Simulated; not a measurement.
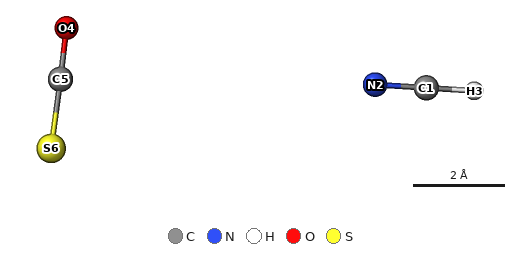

*The structure as given in the input (ball-and-stick view, seen on its broad side; atoms are numbered from 1 in the order of the input).*

**C$_{2}$HNOS: single-point calculation**

C$_{2}$HNOS, SMILES C#N.O=C=S, computed with RKS PBE-D4/def2-TZVPPD.

The geometry: rigid move from PBE0-D4/def2-TZVP.

**The input**
```yaml
crystal:
  periodic: [false, false, false]
  atoms:
    - {symbol: C, position_ang: [-0.087440, -0.013353, -2.213676]}
    - {symbol: N, position_ang: [-0.012124, 0.089607, -1.075581]}
    - {symbol: H, position_ang: [-0.157983, -0.109364, -3.275827]}
    - {symbol: O, position_ang: [-0.597984, 1.004856, 5.800916]}
    - {symbol: C, position_ang: [0.145655, 0.132198, 5.906560]}
    - {symbol: S, position_ang: [1.149895, -1.047377, 6.074068]}
basis:
  gaussian: {orbitals: "def2-TZVPPD.json"}
hamiltonian: {xc: pbe, dispersion: d4}
```

Launch command:
```bash
dft run in.yaml --threads 4 --pin off --events-out ev --progress --plain --max-ram 9574MiB
```

**What the program printed**
```
Functional definition: PBE
  name "PBE"
  cite "Perdew, Burke & Ernzerhof, Phys. Rev. Lett. 77, 3865 (1996) doi:10.1103/PhysRevLett.77.3865"
  parent pbe
  parameter kappa = 0.804
  parameter beta = 0.06672455060314922
  exchange = pbe_x(kappa = kappa, mu = beta*pi^2/3)
  correlation = pbe_c(beta = beta)
1088 factors; their error is unknown
mean field evaluation 1: about -16442.0301 eV, gradient 7.6e1 eV
mean field evaluation 2: about -16372.2512 eV, gradient 1.8e2 eV
mean field evaluation 4: about -16452.6658 eV, gradient 2.4e1 eV
mean field evaluation 8: about -16453.8108 eV, gradient 2.6e-1 eV
mean field evaluation 16: about -16453.7913 eV, gradient 1.3e-4 eV
mean field -16453.79126802 eV, -604.6656763196 hartree, gradient 6.3e-5 eV, S^2 0.000000; 0 other end points of the search recorded, 0 dependent functions left out
reference -16453.79134318 eV, -604.6656790814 hartree; 22, 22 occupied and 197, 197 virtual orbitals, 1088 factors
Total energy: -16453.85801914 eV, -604.6681293779 hartree
```

**Summary**

- outcome: converged
- total energy: −16453.8580 eV
- mean-field energy: −16453.7913 eV
- dispersion energy: −0.0667 eV
- SCF solution under orbital rotations: stable
- hardware: 4 threads of Intel Xeon @ 2.50GHz, 63 GiB of memory available, shared host
- wall time: 1.9 s (CPU time 6.1 s)
- peak memory: 0.44 GiB
